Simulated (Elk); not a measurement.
## Electronic structure of magnetic LiMnCl3

Wanted: the exchange-split electronic structure of LiMnCl3.

Calculated with Elk 11.2.3 (patched build); PBE with U = 4.90 eV, J = 0.90 eV on Mn d; all-electron APW+lo, Dirac cores, scalar-relativistic bands.

## 1. Set-up

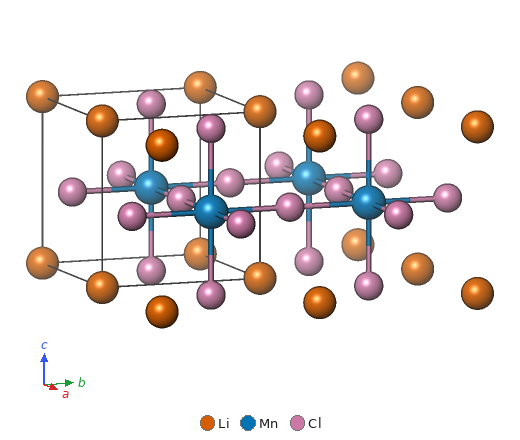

The starting structure, seen slightly off an axis (lithium orange, manganese blue, chlorine pink). 2×2×1 cells are drawn. Some periodic images of atoms are drawn too.

The cell is a made-up one and need not be a known phase.

The Mn–Cl (1.86 Å) distance is far shorter than such contacts usually are: the cell is unrelaxed and compressed, and its state need not be the compound's.

## 2. The magnetic state

Bands and densities of states are read from a converged potential, so the magnetic state comes first.

This is the lowest of the starts that converged (ferro +).

The last three numbers of an atom's line are a seed field in its sphere. It points against the wanted moment and shrinks by the factor reducebf each loop.

elk.in

```
tasks
  0

xctype
  20

rgkmax
  7.0

nempty
  12

swidth
  0.005

reducebf
  0.6

epsengy
  1e-05

maxscl
  100

lmaxi
  2

gmaxvr
  16.0

spinpol
  .true.

sppath
  './'

avec
  7.02526473817 0.00000000000 0.00000000000
  0.00000000000 7.02526473817 0.00000000000
  0.00000000000 0.00000000000 7.02526473817

atoms
  3
  'Li.in'
  1
  0.0000000000 0.0000000000 0.0000000000   0.000000 0.000000 0.000000
  'Mn.in'
  1
  0.5000000000 0.5000000000 0.5000000000   0.000000 0.000000 -0.675000
  'Cl.in'
  3
  0.5000000000 0.0000000000 0.5000000000   0.000000 0.000000 0.000000
  0.5000000000 0.5000000000 0.0000000000   0.000000 0.000000 0.000000
  0.0000000000 0.5000000000 0.5000000000   0.000000 0.000000 0.000000

ngridk
  6 6 6

dft+u
  1 1
  2 2 0.180072 0.033074
```

Command:

```
$ OMP_NUM_THREADS=2 elk
```

Numbers of over 12 decimals in the logs are rounded to 6 here.

The log of the run:

```text
Warning(linengy): could not find 1 linearisation energies in s.c. loop 1
Warning(linengy): could not find 1 linearisation energies in s.c. loop 2
Warning(linengy): could not find 1 linearisation energies in s.c. loop 3
Warning(linengy): could not find 1 linearisation energies in s.c. loop 4
Warning(linengy): could not find 1 linearisation energies in s.c. loop 5
Warning(linengy): could not find 1 linearisation energies in s.c. loop 6
Warning(linengy): could not find 1 linearisation energies in s.c. loop 7
Warning(linengy): could not find 1 linearisation energies in s.c. loop 8
Warning(linengy): could not find 1 linearisation energies in s.c. loop 9
Warning(linengy): could not find 1 linearisation energies in s.c. loop 10
Warning(linengy): could not find 1 linearisation energies in s.c. loop 11
Warning(linengy): could not find 1 linearisation energies in s.c. loop 12
Warning(linengy): could not find 1 linearisation energies in s.c. loop 13
Warning(linengy): could not find 1 linearisation energies in s.c. loop 14
Warning(linengy): could not find 1 linearisation energies in s.c. loop 15
Warning(linengy): could not find 1 linearisation energies in s.c. loop 16
Warning(linengy): could not find 1 linearisation energies in s.c. loop 17
Warning(linengy): could not find 1 linearisation energies in s.c. loop 18
Warning(linengy): could not find 1 linearisation energies in s.c. loop 19
Warning(linengy): could not find 1 linearisation energies in s.c. loop 20
Warning(linengy): could not find 1 linearisation energies in s.c. loop 21
Warning(linengy): could not find 1 linearisation energies in s.c. loop 22
Warning(linengy): could not find 1 linearisation energies in s.c. loop 23
Warning(linengy): could not find 1 linearisation energies in s.c. loop 24
Warning(linengy): could not find 1 linearisation energies in s.c. loop 25
Warning(linengy): could not find 1 linearisation energies in s.c. loop 26
Warning(linengy): could not find 1 linearisation energies in s.c. loop 27
Warning(linengy): could not find 1 linearisation energies in s.c. loop 28
Warning(linengy): could not find 1 linearisation energies in s.c. loop 29
Warning(linengy): could not find 1 linearisation energies in s.c. loop 30
Warning(linengy): could not find 1 linearisation energies in s.c. loop 31
Warning(linengy): could not find 1 linearisation energies in s.c. loop 32
Warning(linengy): could not find 1 linearisation energies in s.c. loop 33
Warning(linengy): could not find 1 linearisation energies in s.c. loop 34
Warning(linengy): could not find 1 linearisation energies in s.c. loop 35
Warning(linengy): could not find 1 linearisation energies in s.c. loop 36
Warning(linengy): could not find 1 linearisation energies in s.c. loop 37
Warning(linengy): could not find 1 linearisation energies in s.c. loop 38
Warning(linengy): could not find 1 linearisation energies in s.c. loop 39
Warning(linengy): could not find 1 linearisation energies in s.c. loop 40
Warning(linengy): could not find 1 linearisation energies in s.c. loop 41
Warning(linengy): could not find 1 linearisation energies in s.c. loop 42
Warning(linengy): could not find 1 linearisation energies in s.c. loop 43
Warning(linengy): could not find 1 linearisation energies in s.c. loop 44
Warning(linengy): could not find 1 linearisation energies in s.c. loop 45
Warning(linengy): could not find 1 linearisation energies in s.c. loop 46
Warning(linengy): could not find 1 linearisation energies in s.c. loop 47
Warning(linengy): could not find 1 linearisation energies in s.c. loop 48
Warning(linengy): could not find 1 linearisation energies in s.c. loop 49
Warning(linengy): could not find 1 linearisation energies in s.c. loop 50
Warning(linengy): could not find 1 linearisation energies in s.c. loop 51
Warning(linengy): could not find 1 linearisation energies in s.c. loop 52
Warning(linengy): could not find 1 linearisation energies in s.c. loop 53
Warning(linengy): could not find 1 linearisation energies in s.c. loop 54
Warning(linengy): could not find 1 linearisation energies in s.c. loop 55
Warning(linengy): could not find 1 linearisation energies in s.c. loop 56
Warning(linengy): could not find 1 linearisation energies in s.c. loop 57
Warning(linengy): could not find 1 linearisation energies in s.c. loop 58
Warning(linengy): could not find 1 linearisation energies in s.c. loop 59
Warning(linengy): could not find 1 linearisation energies in s.c. loop 60
Warning(linengy): could not find 1 linearisation energies in s.c. loop 61
Warning(linengy): could not find 1 linearisation energies in s.c. loop 62
Warning(linengy): could not find 1 linearisation energies in s.c. loop 63
Warning(linengy): could not find 1 linearisation energies in s.c. loop 64
Warning(gndstate): core states of species 3 leak from the muffin-tin :   0.9095880720E-03
Warning(gndstate): forces or DFT+U at lmaxo under 8 : 6
  [figures from our tests cut]: type lmaxo 8 and lmaxapw 10

--- INFO.OUT ---
┌─────────────────────────┐
│ Elk code version 11.2.3 │
└─────────────────────────┘

All units are atomic (Hartree, Bohr, etc.)

┌─────────────────────────────────────────────────┐
│ Ground-state run starting from atomic densities │
└─────────────────────────────────────────────────┘

Lattice vectors :
   7.025264738       0.000000000       0.000000000
   0.000000000       7.025264738       0.000000000
[...]
order of it for pair densities of each species (exact exchange by exxq0 0: 14) :   11  11   9
Radial integration step length :    1

G-vector grid sizes :     36    36    36
Number of G-vectors :    23871

Maximum angular momentum used for
 APW functions            :    8
 outer part of muffin-tin :    6
 inner part of muffin-tin :    2

Number of empty states         :     60
Total number of valence states :    160
Total number of core states    :     40

Third-order local-orbitals added for an l without core states : T
Total number of local-orbitals :     47

Exchange-correlation functional :     20     0     0
 Perdew-Burke-Ernzerhof, Phys. Rev. Lett. 77, 3865 (1996)
 gradient requirement :    1
 generalised gradient approximation (GGA)

DFT+U calculation
 fully localised limit (FLL)
 see Phys. Rev. B 52, R5467 (1995)
 species : 2 (Mn), l = 2, U =   0.18007200, J =   0.03307400

Smearing type :    3
 Fermi-Dirac
Smearing width :   0.5000000000E-02
Effective electronic temperature (K) :    1578.875124

Mixing type :    3
 Broyden mixing, J. Phys. A: Math. Gen. 17, L317 (1984)

Kohn-Sham potential initialised from atomic data

┌──────────────────────────────┐
│ Self-consistent loop started │
└──────────────────────────────┘

┌─────────────────┐
│ Loop number : 1 │
└─────────────────┘

Energies :
 Fermi                       :     0.320735
 sum of occupied eigenvalues :     -1451.5554652194
 electron kinetic            :      2580.8662499727
 core electron kinetic       :      2388.3031674013
 Coulomb                     :     -4992.4609876245
 Coulomb potential           :     -3827.8340781669
 nuclear-nuclear             :     -413.65310930006
 electron-nuclear            :     -5340.3099428394
 Hartree                     :      761.50206451497
 Madelung                    :     -3078.5439485411
 xc potential                :     -204.50602202185
 xc effective B-field        :    -0.52054090135004E-01
 external B-field            :      0.000000
 exchange                    :     -136.97457096081
 correlation                 :     -3.415138
 DFT+U                       :     0.238440
 electron entropic           :    -0.52408796769261E-02
 total energy                :     -2551.7512478894
 (external B-field energy excluded from total)

Density of states at Fermi energy :    67.49690330
 (states/Hartree/unit cell)

Estimated indirect band gap :   0.1623327313E-03
 from k-point 14 to k-point 17
Estimated direct band gap   :   0.4372833526E-02
 at k-point 17

Charges :
 core                        :    40.00000000
 valence                     :    39.00000000
 interstitial                :    11.07922105
 muffin-tins (core leakage)
  species : 1 (Li)
   atom 1                    :    2.085126796     (   0.000000000    )
  species : 2 (Mn)
   atom 1                    :    23.80710297     ( -0.1975362789E-06)
  species : 3 (Cl)
   atom 1                    :    14.00951639     (  0.9002687969E-03)
   atom 2                    :    14.00951639     (  0.9002687969E-03)
   atom 3                    :    14.00951639     (  0.9002687969E-03)
 total in muffin-tins        :    67.92077895
 total calculated charge     :    78.99694429
 total charge                :    79.00000000
 error                       :   0.3055708556E-02

Moments :
 interstitial                :   0.2329317006
 muffin-tins
  species : 1 (Li)
   atom 1                    :   0.7661699709E-02
  species : 2 (Mn)
   atom 1                    :    1.501922643
  species : 3 (Cl)
   atom 1                    :   0.6539501677E-01
   atom 2                    :   0.6539501677E-01
   atom 3                    :   0.6539501677E-01
 total in muffin-tins        :    1.705769393
 total moment                :    1.938701094

[... earlier loops left out ...]

┌──────────────────┐
│ Loop number : 64 │
└──────────────────┘

Energies :
 Fermi                       :     0.504595
 sum of occupied eigenvalues :     -1437.4745358906
 electron kinetic            :      2577.5471068198
 core electron kinetic       :      2387.4583244061
 Coulomb                     :     -4987.9771828302
 Coulomb potential           :     -3833.8243765954
 nuclear-nuclear             :     -413.65310930006
 electron-nuclear            :     -5325.2228188215
 Hartree                     :      750.89874529140
 Madelung                    :     -3071.0649945325
 xc potential                :     -181.17076880035
 xc effective B-field        :    -0.26497253883965E-01
 external B-field            :      0.000000
 exchange                    :     -136.48428754819
 correlation                 :     -3.411862
 DFT+U                       :     0.206282
 electron entropic           :    -0.46343620740587E-02
 total energy                :     -2550.1245783004
 (external B-field energy excluded from total)

Density of states at Fermi energy :    55.93498245
 (states/Hartree/unit cell)

Estimated indirect band gap :   0.1942584513E-02
 from k-point 9 to k-point 2
Estimated direct band gap   :   0.2855677093E-02
 at k-point 20

Charges :
 core                        :    40.00000000
 valence                     :    39.00000000
 interstitial                :    11.49059288
 muffin-tins (core leakage)
  species : 1 (Li)
   atom 1                    :    2.122925395     (   0.000000000    )
  species : 2 (Mn)
   atom 1                    :    23.24749934     ( -0.1974877719E-06)
  species : 3 (Cl)
   atom 1                    :    14.04632746     (  0.9095880720E-03)
   atom 2                    :    14.04632746     (  0.9095880720E-03)
   atom 3                    :    14.04632746     (  0.9095880720E-03)
 total in muffin-tins        :    67.50940712
 total calculated charge     :    78.99683124
 total charge                :    79.00000000
 error                       :   0.3168760352E-02

Moments :
 interstitial                :   0.1209592395
 muffin-tins
  species : 1 (Li)
   atom 1                    :   0.7751173485E-02
  species : 2 (Mn)
   atom 1                    :    1.013866190
  species : 3 (Cl)
   atom 1                    :   0.2972067716E-01
   atom 2                    :   0.2972067716E-01
   atom 3                    :   0.2972067716E-01
 total in muffin-tins        :    1.110779395
 total moment                :    1.231738634

┌──────────────────────────────┐
│ Self-consistent loop stopped │
└──────────────────────────────┘

Warning : core states of species 3 leak from the muffin-tin :   0.9095880720E-03

Warning : forces or DFT+U at lmaxo under 8 : 6

Wrote STATE.OUT
```

Wall time 9 min (2 threads of Arm Neoverse V1, shared host); peak memory 0.2 GiB.

Spin moment in the muffin-tin sphere by atom:

| atom | spin moment in the muffin-tin sphere (μB) |
| --- | --- |
| Li1 | 0.01 |
| Mn2 | 1.01 |
| Cl3 | 0.03 |
| Cl4 | 0.03 |
| Cl5 | 0.03 |

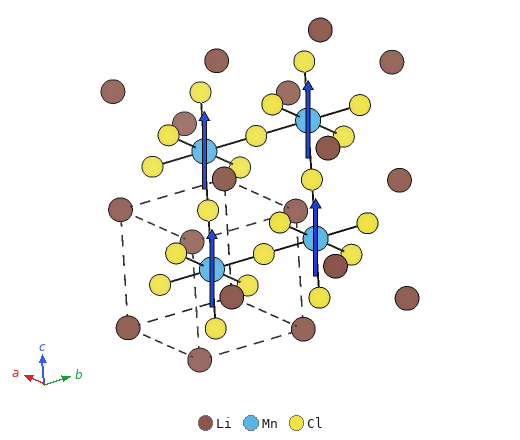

Spin moment in the muffin-tin sphere as arrows, the longest 1.01 μB. Up and down stand for the sign. Arrows give size and sign along the axis of quantisation, drawn up and down the page. 1×2×2 cells are drawn. Some periodic images of atoms are drawn too.

Numbers from this step:

* density of states at the Fermi level: 2.056 states/eV/cell
* moment between the spheres: 0.1210 μB
* magnetization: 1.232 μB
* final state: ferromagnetic

## 3. Levels along a path and on the mesh

The potential is kept. Point names follow a standard table for this cell's lattice and can differ from other conventions. The density of states is interpolated from the levels on the mesh (so its value at the Fermi level can differ from the smeared one of the ground-state run), and the bands are solved anew along a path of special points.

elk.in: that of step 2 with these lines changed.

```diff
@@ -1,3 +1,7 @@
 tasks
-  0
+  10
+  20
+  15
+  33
+  73
 
@@ -48,3 +52,3 @@
   1
-  0.5000000000 0.5000000000 0.5000000000   0.000000 0.000000 -0.675000
+  0.5000000000 0.5000000000 0.5000000000   0.000000 0.000000 -0.000675
   'Cl.in'
@@ -61 +65,22 @@
   2 2 0.180072 0.033074
+
+wplot
+  300 60 1
+  -0.35000 0.25000
+
+plot1d
+  7 84
+  0.00000000 0.00000000 0.00000000
+  0.00000000 0.50000000 0.00000000
+  0.50000000 0.50000000 0.00000000
+  0.00000000 0.00000000 0.00000000
+  0.50000000 0.50000000 0.50000000
+  0.00000000 0.50000000 0.00000000
+  0.50000000 0.50000000 0.50000000
+
+plot3d
+  0 0 0
+  1 0 0
+  0 1 0
+  0 0 1
+  19 19 19
```

Command:

```
$ OMP_NUM_THREADS=2 elk
```

The log of the run:

```text
┌─────────────────────────────────┐
│ Elk code version 11.2.3 started │
└─────────────────────────────────┘

Info(readinput): the functional depends on the density's gradient
 muffin-tin radial points multiplied by    2.00000
 (not where nrmtscf is given)

┌───────────────────┐
│ Current task : 10 │
└───────────────────┘
Info(checkmt): changed muffin-tin radius of species 2 (Mn) from   2.4000 to   1.8066
Info(checkmt): changed muffin-tin radius of species 3 (Cl) from   2.2000 to   1.6560

Info(writedos):
 Total density of states written to TDOS.OUT

 Partial density of states written to PDOS_Sss_Aaaaa.OUT
 for all species and atoms

 Spin-quantisation axis :    0.000000000       0.000000000       1.000000000

 Eigenvalues of a random matrix symmetrised with the site
 symmetries in the Yₗₘ basis written to ELMIREP.OUT for all
 species and atoms. Degenerate eigenvalues correspond to
 irreducible representations of each site symmetry group

 Interstitial density of states written to IDOS.OUT

 Fermi energy is at zero in plots

 DOS units are states/Hartree/unit cell

┌───────────────────┐
│ Current task : 20 │
└───────────────────┘

Info(bandstr):
 Band structure plot written to BAND.OUT

 Fermi energy is at zero in plot

 Vertex location lines written to BANDLINES.OUT

┌───────────────────┐
│ Current task : 15 │
└───────────────────┘

Warning(linengy): could not find 1 linearisation energies in s.c. loop 1

Info(writelsj):
 muffin-tin L, S and J expectation values written to LSJ.OUT

┌───────────────────┐
│ Current task : 33 │
└───────────────────┘

Info(rhoplot): 3D density plot written to RHO3D.OUT

┌───────────────────┐
│ Current task : 73 │
└───────────────────┘

Info(vecplot):
 3D magnetisation density written to MAG3D.OUT

┌──────────────────┐
│ Elk code stopped │
└──────────────────┘
```

Elapsed: 87 s, on 2 threads; peak memory 0.3 GiB.

The electronic bands at the labelled points (eV, zero at the Fermi level; # counts the bands kept):

| point | #12 | #13 | #14 | #26 | #27 | #28 | #29 | #30 |
| --- | --- | --- | --- | --- | --- | --- | --- | --- |
| Γ | -0.61 | -0.61 | 0.92 | -3.01 | -3.01 | -3.00 | -0.09 | -0.09 |
| X | -0.33 | 0.88 | 5.17 | -3.52 | 0.21 | 0.60 | 0.61 | 1.15 |
| M | 0.95 | 2.45 | 5.32 | 0.55 | 0.70 | 0.70 | 1.45 | 2.52 |
| Γ | -0.61 | -0.61 | 0.92 | -3.01 | -3.01 | -3.00 | -0.09 | -0.09 |
| R | -0.05 | 7.60 | 7.60 | 0.03 | 0.53 | 0.53 | 0.53 | 7.63 |
| X | -0.33 | 0.88 | 5.17 | -3.52 | 0.21 | 0.60 | 0.61 | 1.15 |
| R | -0.05 | 7.60 | 7.60 | 0.03 | 0.53 | 0.53 | 0.53 | 7.63 |

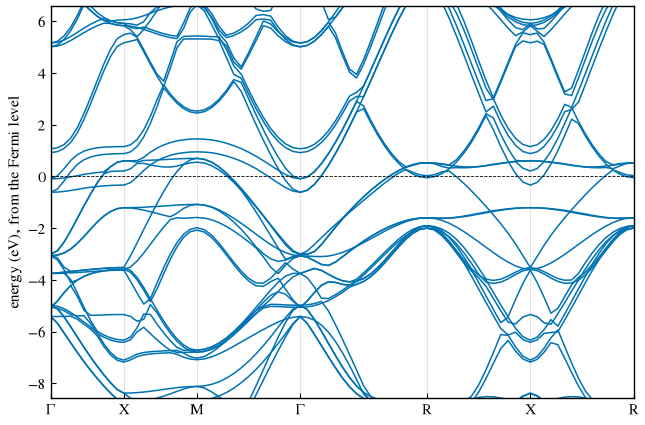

Electronic bands along the path.

The density of states has structure finer than the step of the table below, so its rows give means over 1 eV, whole bins alone (the curve runs from -9.52 to 6.75 eV). Peaks (eV: height): up -9.0: 2.04, -2.9: 1.55, -1.6: 3.37, 6.5: 1.64; down -8.7: 1.90, -4.2: 1.54, 0.3: 2.83, 2.8: 1.14; Li1 p up 2.4: 0.0598, 4.1: 0.0456, 6.0: 0.138, 6.6: 0.154; Li1 p down 2.0: 0.0513, 2.8: 0.0559, 6.2: 0.154; Mn2 d up -9.0: 0.500, -1.6: 2.00, 1.7: 0.325.

The density of states by energy, zero at the Fermi level; means over each step; 7 of 8 lines; values in states/eV/cell:

| energy (eV) | up | down | Li1 p up | Li1 p down | Mn2 d up | Mn2 d down | Cl3 p up |
| --- | --- | --- | --- | --- | --- | --- | --- |
| -9 | 1.56 | 1.66 | 0.00266 | 0.00497 | 0.318 | 0.256 | 0.185 |
| -8 | 0.681 | 0.916 | 4.6e-4 | 0.00152 | 0.124 | 0.134 | 0.0788 |
| -7 | 0.615 | 0.633 | 0.00141 | 0.00152 | 0.0900 | 0.0602 | 0.0716 |
| -6 | 0.708 | 0.542 | 0.00272 | 0.00199 | 0.116 | 0.0380 | 0.0825 |
| -5 | 1.13 | 1.12 | 0.00366 | 0.00413 | 0.132 | 0.0876 | 0.156 |
| -4 | 0.852 | 1.08 | 0.00261 | 0.00313 | 0.0722 | 0.102 | 0.140 |
| -3 | 1.08 | 0.585 | 0.00261 | 7.8e-4 | 0.257 | 0.0250 | 0.144 |
| -2 | 1.92 | 0.451 | 0.00920 | 9.4e-4 | 1.06 | 0.146 | 0.117 |
| -1 | 0.495 | 0.591 | 0.00219 | 0.00209 | 0.290 | 0.309 | 0.0306 |
| 0 | 0.211 | 1.92 | 7.2e-4 | 0.00986 | 0.127 | 1.19 | 0.00268 |
| 1 | 0.649 | 0.648 | 0.0120 | 0.00954 | 0.273 | 0.331 | 0.0128 |
| 2 | 0.777 | 0.814 | 0.0332 | 0.0357 | 0.210 | 0.223 | 0.0169 |
| 3 | 0.430 | 0.587 | 0.0312 | 0.0332 | 0.0786 | 0.159 | 0.00789 |
| 4 | 0.534 | 0.461 | 0.0373 | 0.0310 | 0.108 | 0.0953 | 0.0147 |
| 5 | 0.756 | 0.730 | 0.0512 | 0.0503 | 0.114 | 0.129 | 0.0247 |
| 6 | 1.03 | 0.980 | 0.0934 | 0.0927 | 0.0846 | 0.0915 | 0.0364 |

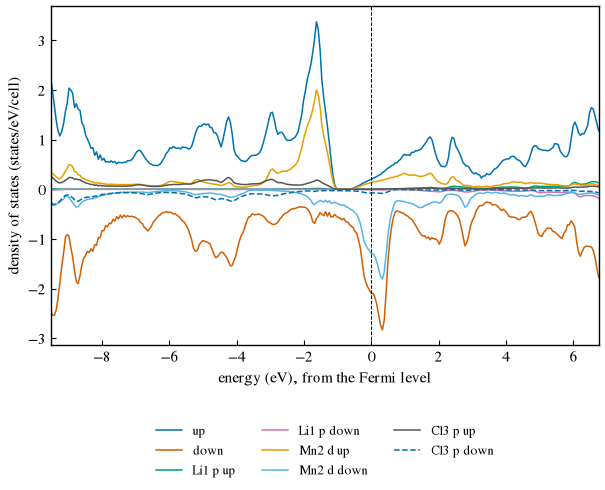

Density of states against energy. Down spins are drawn negative.

## 4. Summary of results

| Quantity | Value |
| --- | --- |
| state | ferromagnetic |
| largest moment | 1.01 μB |

**Reading.** Right at the Fermi level (the table gives means over its steps) the density of states is 0.21 states/eV a cell for spin up and 2.1 for spin down. Within the window shown, the centres of the Mn2 d states of the two spins lie 1.2 eV apart, a rough measure of the splitting of the spins, to which the U adds. The state is the lowest of the starts that converged; no opposed start was among them. These are Kohn–Sham levels without spin–orbit coupling. The net moment is no whole number, as in a metal, where a U can create or inflate moments that the crystal lacks. With a GGA and lmaxo under 10 this build's totals carry angular errors that reach some ten meV an atom in oxides, so smaller differences are in doubt. A linearisation energy was not found in some loops, which can move the energies.

[Logs and program files are shortened in this print: banners, set-up blocks, solver, clock and traceback lines can be left out without a mark of their own.]

[Logs are printed without paths, hosts, clocks, repeated set-up lines and the standing remarks that a program may print on its own settings, such as how far it seeks lower states.]

[Hosts, paths, dates, database ids (printed as entryN), source tags and the programs' standing remarks are cut or masked in the printed files.]

[Where a cell is said to come from a database of computed structures, the database is the Materials Project.]
